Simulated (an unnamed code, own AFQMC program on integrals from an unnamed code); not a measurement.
**MoCNH₅O (singlet): AFQMC on the coupled-cluster ladder as a fragment species, def2-SVP**

Aim: compute MoCNH₅O (singlet) with auxiliary-field quantum Monte Carlo on the same integrals as coupled cluster, and set the energies side by side.

Method: def2-SVP, frozen cores; program: unnamed code, Gaussian basis, and an in-house AFQMC program on its integrals; all values are calculated.

The runs, in order: PBE (unrestricted); CCSD(T) on RHF; r2SCAN (unrestricted); PBE0 (unrestricted); B3LYP (unrestricted); wB97M-V (unrestricted); B2PLYP (unrestricted); Phaseless AFQMC, CISD trial on RHF; UHF; CCSD(T) on UHF.

2 further runs of the same task are left out: 2 that didn't finish.

## Step 1: The geometry

The geometry is a PBE0/def2-SVP stationary point (not a proven minimum). No spin-orbit coupling is included. Elements past krypton take def2 core potentials.

9 atoms, charge 0, spin multiplicity 1.

Atoms are counted from 1 here; the program's logs count them from 0.

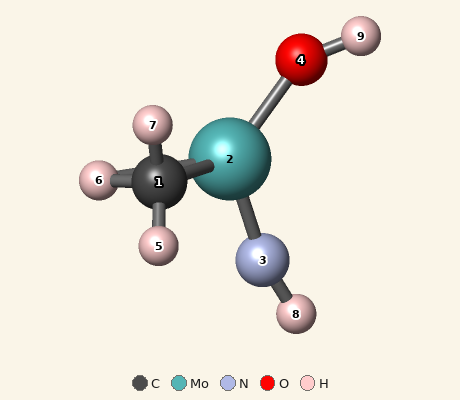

The geometry (carbon dark grey, molybdenum teal, nitrogen light blue, oxygen red, hydrogen pink); atoms are numbered from 1 in the order of the file.

## Step 2: PBE (unrestricted)

The input, in.yaml:

```yaml
crystal:
  periodic: [false, false, false]
  atoms:
    - {symbol: C, position_ang: [-1.608539, 0.463680, 0.275187]}
    - {symbol: Mo, position_ang: [0.154640, -0.351935, -0.317095]}
    - {symbol: N, position_ang: [1.219103, 0.935359, -0.608202]}
    - {symbol: O, position_ang: [0.289928, -1.904917, -1.313924]}
    - {symbol: H, position_ang: [-1.859606, 1.525021, 0.170051]}
    - {symbol: H, position_ang: [-1.185304, 0.304157, 1.327637]}
    - {symbol: H, position_ang: [-2.499481, -0.176106, 0.178921]}
    - {symbol: H, position_ang: [1.895981, 1.594721, -0.986895]}
    - {symbol: H, position_ang: [0.353478, -2.269279, -2.200580]}
basis:
  gaussian: {orbitals: def2-SVP}
magnetization: {spin_polarized: true, initial_magnetization: 0}
hamiltonian: {xc: {name: PBE}}
output: {orbitals: {seedname: orbitals}}
```

On the command line:

```bash
> dft run in.yaml --threads 1 --pin off --events-out ev --progress --plain --max-ram 8192MiB --backend cpu
```

Output:

```text
Functional definition: PBE
  name "PBE"
  cite "Perdew, Burke & Ernzerhof, Phys. Rev. Lett. 77, 3865 (1996) doi:10.1103/PhysRevLett.77.3865"
  parent pbe
  parameter kappa = 0.804
  parameter beta = 0.06672455060314922
  exchange = pbe_x(kappa = kappa, mu = beta*pi^2/3)
  correlation = pbe_c(beta = beta)
1066 factors; their error is unknown
mean field evaluation 1: about -6484.5524 eV, gradient 6.7e1 eV
mean field evaluation 2: about -6354.1581 eV, gradient 1.7e2 eV
mean field evaluation 4: about -6501.2695 eV, gradient 2.1e1 eV
mean field evaluation 8: about -6503.1592 eV, gradient 3.1e0 eV
mean field evaluation 16: about -6503.1484 eV, gradient 3.1e-3 eV
mean field evaluation 32: about -6503.1489 eV, gradient 1.2e-3 eV
mean field evaluation 64: about -6502.9844 eV, gradient 1.5e0 eV
mean field -6503.14894426 eV, -238.9863157088 hartree, gradient 5.6e-6 eV, S^2 0.053978; 9 other end points of the search recorded, 0 dependent functions left out
reference -6503.14900952 eV, -238.9863181073 hartree; 20, 20 occupied and 78, 78 virtual orbitals, 1066 factors
Total energy: -6503.14900952 eV, -238.9863181073 hartree
```

Wall time 17 s (1 thread of AMD EPYC 7R13 (Zen 3), shared host); peak memory 3.7 GiB.

From the report: ⟨S²⟩ of the determinant 0.054 (pure singlet: 0.00).

## Step 3: CCSD(T) on RHF

in.yaml: that of step 2 with these lines changed.

```diff
@@ -14,4 +14,3 @@
   gaussian: {orbitals: def2-SVP}
-magnetization: {spin_polarized: true, initial_magnetization: 0}
-hamiltonian: {xc: {name: PBE}}
-output: {orbitals: {seedname: orbitals}}
+magnetization: {spin_polarized: false}
+correlation: {method: ccsd_t, electrons: outside_noble_gas, hamiltonian_folder: ham}
```

On the command line:

```bash
> dft run in.yaml --threads 1 --pin off --events-out ev --progress --plain --max-ram 24576MiB --backend cuda --devices 0, --max-vram 18GiB
```

Output, cut to the lines that bear on the results:

```text
Functional definition: HF
  name "HF"
  cite "Fock, Z. Phys. 61, 126 (1930) doi:10.1007/BF01340294"
  parent pbe
[...]
1008 factors; integrals over basis functions are off by at most 1.5e-3 eV
[...]
mean field -6460.57285876 eV, -237.4216734258 hartree, gradient 2.5e-6 eV, S^2 0.000000; 5 other end points of the search recorded, 0 dependent functions left out; unrestricted orbitals would lower it
determinant -6460.57285876 eV, -237.4216734258 hartree, with singles and doubles -6480.40323108 eV, -238.1504261670 hartree
determinant -6458.39025948 eV, -237.3414643819 hartree, with singles and doubles -6477.67448426 eV, -238.0501465712 hartree
7 core orbitals not correlated: weight in the atoms' cores, before any rotation towards them, 0.988 or more for the frozen orbitals, at most 0.005 for the correlated occupied ones
reference -6460.57285876 eV, -237.4216734258 hartree; 13, 13 occupied and 78, 78 virtual orbitals, 1008 factors
second order -19.66517119 eV of doubles, -0.00000000 eV of singles
cycle   1  -19.83210134 eV  change   -1.7e-3 eV  update   3.6e-3
[...]
cycle  12  -19.83306691 eV  change    2.3e-5 eV  update   1.2e-5
perturbative correction -0.97043558 eV, -0.0356628499 hartree
Total energy: -6481.37636125 eV, -238.1861880412 hartree
```

It took 17 s on 1 × NVIDIA H100 80GB HBM3 with 1 thread of AMD EPYC 7R13 (Zen 3), shared host; peak host memory 3.7 GiB.

From the report: correlation -20.8035 eV; T1 0.034; largest double amplitude 0.04.

This run also writes the integrals to the folder ham.

## Step 4: r2SCAN (unrestricted)

in.yaml: that of step 3 with these lines changed.

```diff
@@ -14,3 +14,3 @@
   gaussian: {orbitals: def2-SVP}
-magnetization: {spin_polarized: false}
-correlation: {method: ccsd_t, electrons: outside_noble_gas, hamiltonian_folder: ham}
+magnetization: {spin_polarized: true, initial_magnetization: 0}
+hamiltonian: {xc: {name: r2SCAN}}
```

On the command line:

```bash
> dft run in.yaml --threads 1 --pin off --events-out ev --progress --plain --max-ram 8192MiB --backend cpu
```

Output:

```text
Functional definition: r2SCAN
  name "r2SCAN"
  cite "Furness, Kaplan, Ning, Perdew & Sun, J. Phys. Chem. Lett. 11, 8208 (2020) doi:10.1021/acs.jpclett.0c02405"
  cite "Furness, Kaplan, Ning, Perdew & Sun, J. Phys. Chem. Lett. 11, 9248 (2020) doi:10.1021/acs.jpclett.0c03077"
  parent r2scan
  parameter k0 = 0.174
  parameter k1 = 0.065
  parameter a1 = 4.9479
  exchange = r2scan_x(k0 = k0, k1 = k1, a1 = a1)
  correlation = r2scan_c
1066 factors; their error is unknown
mean field evaluation 1: about -6490.6571 eV, gradient 6.1e1 eV
mean field evaluation 2: about -6387.2303 eV, gradient 1.6e2 eV
mean field evaluation 4: about -6505.1140 eV, gradient 1.5e1 eV
mean field evaluation 8: about -6506.0777 eV, gradient 1.0e0 eV
mean field evaluation 16: about -6506.0341 eV, gradient 2.8e-3 eV
mean field evaluation 32: about -6506.0666 eV, gradient 2.6e-5 eV
mean field -6506.06657160 eV, -239.0935365362 hartree, gradient 2.7e-5 eV, S^2 0.349822; 7 other end points of the search recorded, 0 dependent functions left out
reference -6506.06660513 eV, -239.0935377683 hartree; 20, 20 occupied and 78, 78 virtual orbitals, 1066 factors
Total energy: -6506.06660513 eV, -239.0935377683 hartree
```

Run time: 23 s. Hardware: 1 thread of AMD EPYC 7R13 (Zen 3), shared host; peak memory 3.7 GiB.

From the report: ⟨S²⟩ of the determinant 0.350 (pure singlet: 0.00).

## Step 5: PBE0 (unrestricted)

in.yaml: that of step 4 with these lines changed.

```diff
@@ -15,2 +15,3 @@
 magnetization: {spin_polarized: true, initial_magnetization: 0}
-hamiltonian: {xc: {name: r2SCAN}}
+hamiltonian: {xc: {name: PBE0}}
+output: {orbitals: {seedname: orbitals}}
```

The command is unchanged.

Output:

```text
Functional definition: PBE0
  name "PBE0"
  cite "Adamo & Barone, J. Chem. Phys. 110, 6158 (1999) doi:10.1063/1.478522"
  cite "Perdew, Burke & Ernzerhof, Phys. Rev. Lett. 77, 3865 (1996) doi:10.1103/PhysRevLett.77.3865"
  parent pbe
  parameter a = 0.25
  parameter kappa = 0.804
  parameter beta = 0.06672455060314922
  exchange = (1 - a)*pbe_x(kappa = kappa, mu = beta*pi^2/3) + a*exact_x
  correlation = pbe_c(beta = beta)
1105 factors; their error is unknown
mean field evaluation 1: about -6489.6398 eV, gradient 5.5e1 eV
mean field evaluation 2: about -6430.7246 eV, gradient 1.3e2 eV
mean field evaluation 4: about -6501.4188 eV, gradient 8.7e0 eV
mean field evaluation 8: about -6501.7375 eV, gradient 8.0e-2 eV
mean field evaluation 16: about -6501.7528 eV, gradient 1.1e-3 eV
mean field evaluation 32: about -6501.7774 eV, gradient 2.3e-5 eV
mean field -6501.77743710 eV, -238.9359137504 hartree, gradient 2.6e-5 eV, S^2 0.321992; 8 other end points of the search recorded, 0 dependent functions left out
reference -6501.77748630 eV, -238.9359155585 hartree; 20, 20 occupied and 78, 78 virtual orbitals, 1105 factors
Total energy: -6501.77748630 eV, -238.9359155585 hartree
```

It took 19 s on 1 thread of AMD EPYC 7R13 (Zen 3), shared host; peak memory 3.7 GiB.

From the report: ⟨S²⟩ of the determinant 0.322 (pure singlet: 0.00).

## Step 6: B3LYP (unrestricted)

in.yaml: that of step 5 with these lines changed.

```diff
@@ -15,3 +15,2 @@
 magnetization: {spin_polarized: true, initial_magnetization: 0}
-hamiltonian: {xc: {name: PBE0}}
-output: {orbitals: {seedname: orbitals}}
+hamiltonian: {xc: {name: B3LYP}}
```

The command is unchanged.

Output, cut to the lines that bear on the results:

```text
Functional definition: B3LYP
  name "B3LYP"
  cite "Stephens, Devlin, Chabalowski & Frisch, J. Phys. Chem. 98, 11623 (1994) doi:10.1021/j100096a001"
  cite "Becke, Phys. Rev. A 38, 3098 (1988) doi:10.1103/PhysRevA.38.3098"
  cite "Lee, Yang & Parr, Phys. Rev. B 37, 785 (1988) doi:10.1103/PhysRevB.37.785"
  cite "Vosko, Wilk & Nusair, Can. J. Phys. 58, 1200 (1980) doi:10.1139/p80-159"
[...]
1100 factors; their error is unknown
[...]
mean field -6508.22939304 eV, -239.1730187580 hartree, gradient 6.1e-6 eV, S^2 0.090591; 7 other end points of the search recorded, 0 dependent functions left out
reference -6508.22969056 eV, -239.1730296915 hartree; 20, 20 occupied and 78, 78 virtual orbitals, 1100 factors
Total energy: -6508.22969056 eV, -239.1730296915 hartree
```

Run time: 23 s. Hardware: 1 thread of AMD EPYC 7R13 (Zen 3), shared host; peak memory 3.7 GiB.

From the report: ⟨S²⟩ of the determinant 0.091 (pure singlet: 0.00).

## Step 7: wB97M-V (unrestricted)

in.yaml: that of step 6 with these lines changed.

```diff
@@ -15,2 +15,3 @@
 magnetization: {spin_polarized: true, initial_magnetization: 0}
-hamiltonian: {xc: {name: B3LYP}}
+hamiltonian: {xc: {name: wB97M-V}}
+output: {orbitals: {seedname: orbitals}}
```

The command is unchanged.

Output, cut to the lines that bear on the results:

```text
Functional definition: wB97M-V
  name "wB97M-V"
  cite "Mardirossian & Head-Gordon, J. Chem. Phys. 144, 214110 (2016) doi:10.1063/1.4952647"
  cite "Becke, J. Chem. Phys. 107, 8554 (1997) doi:10.1063/1.475007"
  cite "Vydrov & Van Voorhis, J. Chem. Phys. 133, 244103 (2010) doi:10.1063/1.3521275"
  # Of w^i u^j: cxij and so on, Table III.
[...]
  gx(w, u) = 1 - cx + cx01*u + cx10*w
  gss(w, u) = css00 + css04*u^4 + css10*w + css20*w^2 + css43*w^4*u^3
  gos(w, u) = cos00 + cos10*w + (cos20 + cos21*u)*w^2 + (cos60 + cos61*u)*w^6
[...]
      + integral(e_c_pw_mod_opposite_spin*gos(b97_w_opposite, b97_u_opposite)) + vv10(b, c)
1084 factors; their error is unknown
261 factors; integrals over basis functions are off by at most 1.1e-5 eV
[...]
mean field -6502.72824747 eV, -238.9708553870 hartree, gradient 5.2e-6 eV, S^2 0.000000; 4 other end points of the search recorded, 0 dependent functions left out
reference -6502.72832355 eV, -238.9708581829 hartree; 20, 20 occupied and 78, 78 virtual orbitals, 1084 factors
Total energy: -6502.72832355 eV, -238.9708581829 hartree
```

It took 62 s on 1 thread of AMD EPYC 7R13 (Zen 3), shared host; peak memory 3.7 GiB.

From the report: ⟨S²⟩ of the determinant 0.000 (pure singlet: 0.00).

## Step 8: B2PLYP (unrestricted)

in.yaml: that of step 7 with these lines changed.

```diff
@@ -15,3 +15,3 @@
 magnetization: {spin_polarized: true, initial_magnetization: 0}
-hamiltonian: {xc: {name: wB97M-V}}
-output: {orbitals: {seedname: orbitals}}
+hamiltonian: {xc: {name: B2PLYP}}
+correlation: {electrons: outside_noble_gas}
```

Same command.

Output, cut to the lines that bear on the results:

```text
Functional definition: B2PLYP
  name "B2PLYP"
  cite "Grimme, J. Chem. Phys. 124, 034108 (2006) doi:10.1063/1.2148954"
  cite "Becke, Phys. Rev. A 38, 3098 (1988) doi:10.1103/PhysRevA.38.3098"
  cite "Lee, Yang & Parr, Phys. Rev. B 37, 785 (1988) doi:10.1103/PhysRevB.37.785"
[...]
1008 factors; integrals over basis functions are off by at most 1.5e-3 eV
[...]
mean field -6490.92635606 eV, -238.5371438771 hartree, gradient 2.3e-6 eV, S^2 0.428978; 7 other end points of the search recorded, 0 dependent functions left out
7 core orbitals not correlated: weight in the atoms' cores, before any rotation towards them, 0.991 or more for the frozen orbitals, at most 0.004 for the correlated occupied ones
reference -6490.92654114 eV, -238.5371506787 hartree; 13, 13 occupied and 78, 78 virtual orbitals, 1008 factors
second order -25.15171146 eV of doubles, -0.00000000 eV of singles
Total energy: -6497.71750323 eV, -238.7867139326 hartree
```

It took 23 s on 1 thread of AMD EPYC 7R13 (Zen 3), shared host; peak memory 3.7 GiB.

From the report: ⟨S²⟩ of the determinant 0.429 (pure singlet: 0.00).

## Step 9: Phaseless AFQMC, CISD trial on RHF

It reads the integrals that the CCSD(T) run on this determinant wrote.

On the command line:

```bash
> afqmc ham --method phaseless --trial cisd --walkers 4000 --populations 20 --least-time 60 --time-step 0.005 --steps-per-block 50 --equilibration-blocks 40 --max-blocks 4000 --target-error 0.0003 --factor-cut 1e-05 --seed 1202 --release-times 0.21,0.42,0.63,0.9 --release-step 0.03 --release-every 5 --taylor-order 6
```

Output:

```text
orbitals 91  electrons 13 13  factors 801 of 1008
reference energy -237.42167343 Eh
CCSD correlation -0.72885168 Eh in 20 cycles, weight of the determinant in the CISD state 0.7355
energy of the start -238.150527 Eh
 block  time / (1/Eh)  mean weight  energy / Eh
     1     0.250  0.9997  -238.122371
     2     0.500  0.9999  -238.138406
     3     0.750  0.9999  -238.151400
     4     1.000  0.9998  -238.161490
     5     1.250  1.0001  -238.168544
     6     1.500  1.0001  -238.172736
     7     1.750  0.9998  -238.173798
     8     2.000  1.0000  -238.178042
     9     2.250  0.9998  -238.180910
    10     2.500  0.9997  -238.182733
    11     2.750  1.0003  -238.182489
    13     3.250  0.9995  -238.184154
    15     3.750  1.0001  -238.186002
    17     4.250  0.9999  -238.185257
    19     4.750  0.9998  -238.183671
    21     5.250  0.9997  -238.187034
    23     5.750  0.9993  -238.189338
    25     6.250  1.0001  -238.189024
    27     6.750  1.0003  -238.186484
    29     7.250  0.9994  -238.188632
    31     7.750  0.9993  -238.190335
    33     8.250  1.0001  -238.187786
    35     8.750  0.9996  -238.184982
    37     9.250  0.9998  -238.190698
    39     9.750  0.9998  -238.187315
    41    10.250  0.9996  -238.186974
    43    10.750  1.0000  -238.188573
    45    11.250  1.0005  -238.187603
    47    11.750  1.0000  -238.186052
    49    12.250  0.9995  -238.189922
    51    12.750  0.9996  -238.192477
    53    13.250  1.0003  -238.190508
    55    13.750  1.0001  -238.190868
    57    14.250  0.9998  -238.187591
    59    14.750  1.0002  -238.191493
    61    15.250  1.0005  -238.191890
    63    15.750  1.0002  -238.193776
    65    16.250  0.9996  -238.194211
    67    16.750  0.9995  -238.189534
    69    17.250  0.9997  -238.186735
    71    17.750  0.9997  -238.184349
    73    18.250  1.0006  -238.190485
    75    18.750  0.9999  -238.187603
    77    19.250  0.9998  -238.185815
    79    19.750  0.9993  -238.191416
    81    20.250  0.9998  -238.189345
    83    20.750  1.0005  -238.188314
    85    21.250  1.0002  -238.192520
    87    21.750  0.9997  -238.191813
    89    22.250  1.0001  -238.188088
    91    22.750  1.0006  -238.191090
    93    23.250  1.0004  -238.190394
    95    23.750  0.9998  -238.190513
    97    24.250  1.0001  -238.189384
    99    24.750  1.0002  -238.191405
error from the spread of 20 populations
released: time / (1/Eh)  energy / Eh  error  mean overlap
  0.21  -238.190177  0.000696  1.0012
  0.42  -238.189644  0.000859  1.0010
  0.63  -238.189693  0.000917  1.0007
  0.90  -238.189765  0.000875  1.0029
energy -238.189523 +/- 0.000532 Eh
```

Energy -6481.4671 ± 0.0145 eV. Caveats: constraint bias not in the error; error above the target.

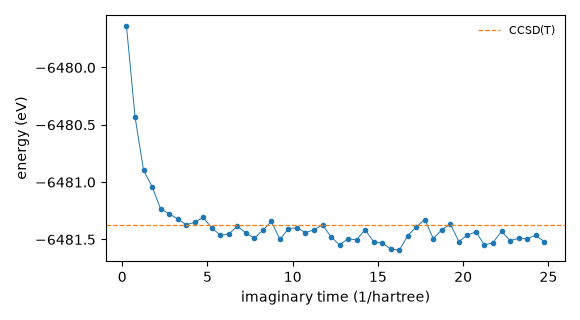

Block energies along the walk.

## Step 10: UHF

in.yaml: that of step 8 with these lines changed.

```diff
@@ -15,3 +15,3 @@
 magnetization: {spin_polarized: true, initial_magnetization: 0}
-hamiltonian: {xc: {name: B2PLYP}}
-correlation: {electrons: outside_noble_gas}
+hamiltonian: {xc: hf}
+output: {orbitals: {seedname: orbitals}}
```

On the command line:

```bash
> dft run in.yaml --threads 1 --pin off --events-out ev --progress --plain --max-ram 24576MiB --backend cuda --devices 0, --max-vram 18GiB
```

Output, cut to the lines that bear on the results:

```text
Functional definition: HF
  name "HF"
  cite "Fock, Z. Phys. 61, 126 (1930) doi:10.1007/BF01340294"
  parent pbe
[...]
1008 factors; integrals over basis functions are off by at most 1.5e-3 eV
[...]
mean field -6460.76622841 eV, -237.4287796293 hartree, gradient 1.4e-5 eV, S^2 0.707558; 4 other end points of the search recorded, 0 dependent functions left out
reference -6460.76622841 eV, -237.4287796293 hartree; 20, 20 occupied and 78, 78 virtual orbitals, 1008 factors
Total energy: -6460.76622841 eV, -237.4287796293 hartree
```

It took 20 s on 1 × NVIDIA H100 80GB HBM3 with 1 thread of AMD EPYC 7R13 (Zen 3), shared host; peak host memory 3.7 GiB.

From the report: ⟨S²⟩ of the determinant 0.708 (pure singlet: 0.00). The determinant is far from a pure spin state, so its energy mixes those of several spin states (harmless only where they are near-degenerate, as at dissociation).

## Step 11: CCSD(T) on UHF

in.yaml: that of step 10 with these lines changed.

```diff
@@ -15,3 +15,2 @@
 magnetization: {spin_polarized: true, initial_magnetization: 0}
-hamiltonian: {xc: hf}
-output: {orbitals: {seedname: orbitals}}
+correlation: {method: ccsd_t, electrons: outside_noble_gas, hamiltonian_folder: ham}
```

Same command.

Output, cut to the lines that bear on the results:

```text
Functional definition: HF
  name "HF"
  cite "Fock, Z. Phys. 61, 126 (1930) doi:10.1007/BF01340294"
  parent pbe
[...]
1008 factors; integrals over basis functions are off by at most 1.5e-3 eV
[...]
mean field -6460.76622841 eV, -237.4287796293 hartree, gradient 2.8e-6 eV, S^2 0.707560; 17 other end points of the search recorded, 0 dependent functions left out
determinant -6460.76622841 eV, -237.4287796293 hartree, with singles and doubles -6480.34682659 eV, -238.1483533402 hartree
determinant -6460.52506859 eV, -237.4199171694 hartree, with singles and doubles -6479.84596147 eV, -238.1299468865 hartree
determinant -6459.57149638 eV, -237.3848740370 hartree, with singles and doubles -6478.72446318 eV, -238.0887325847 hartree
determinant -6458.40678287 eV, -237.3420716051 hartree, with singles and doubles -6477.77282416 eV, -238.0537604959 hartree
determinant -6460.76622841 eV, -237.4287796293 hartree, with singles and doubles -6480.38404088 eV, -238.1497209401 hartree
determinant -6460.52506859 eV, -237.4199171694 hartree, with singles and doubles -6479.88538677 eV, -238.1313957396 hartree
determinant -6460.57285876 eV, -237.4216734258 hartree, with singles and doubles -6480.40461414 eV, -238.1504769937 hartree
7 core orbitals not correlated: weight in the atoms' cores, before any rotation towards them, 0.988 or more for the frozen orbitals, at most 0.005 for the correlated occupied ones
reference -6460.76622841 eV, -237.4287796293 hartree; 13, 13 occupied and 78, 78 virtual orbitals, 1008 factors
second order -19.29734235 eV of doubles, -0.00000000 eV of singles
cycle   1  -19.61780029 eV  change    1.2e-5 eV  update   6.0e-6
perturbative correction -0.93877279 eV, -0.0344992637 hartree
Total energy: -6481.32280149 eV, -238.1842197564 hartree
```

Run time: 49 s. Hardware: 1 × NVIDIA H100 80GB HBM3 with 1 thread of AMD EPYC 7R13 (Zen 3), shared host; peak host memory 3.7 GiB.

From the report: ⟨S²⟩ of the determinant 0.708 (pure singlet: 0.00); correlation -20.5566 eV; T1 0.053; largest double amplitude 0.04. The determinant is far from a pure spin state, so its energy mixes those of several spin states (harmless only where they are near-degenerate, as at dissociation).

This run also writes the integrals to the folder ham.

## Step 12: All levels side by side

On the RHF determinant, counted from CCSD(T) (a yardstick, not exact):

| level | energy (eV) | from CCSD(T) (kJ/mol) | statistical error (kJ/mol) |
| --- | --- | --- | --- |
| HF | -6460.5729 | +2007.2 |  |
| MP2 | -6480.2380 | +109.8 |  |
| CCSD | -6480.4059 | +93.6 |  |
| CCSD(T) | -6481.3764 | 0.0 |  |
| Phaseless AFQMC, CISD trial, step 0.005, 4000 walkers | -6481.4671 | -8.8 | 1.4 |

The functionals' totals stand on their own zeros and serve differences with other points: PBE -6503.149 eV; r2SCAN -6506.067 eV; PBE0 -6501.777 eV; B3LYP -6508.230 eV; wB97M-V -6502.728 eV; B2PLYP -6497.718 eV.

## Step 13: What came out

| quantity | value |
| --- | --- |
| Phaseless AFQMC, CISD trial on RHF from CCSD(T) | -8.8 ± 1.4 kJ/mol |

What this shows: On RHF the phaseless walk with the CISD trial lies -8.8 kJ/mol from CCSD(T), 6 times its error bar. Error bars are statistical and leave out the constraint, the time step and what remains of the start. Mo carries a core potential, and spin-orbit coupling is left out.
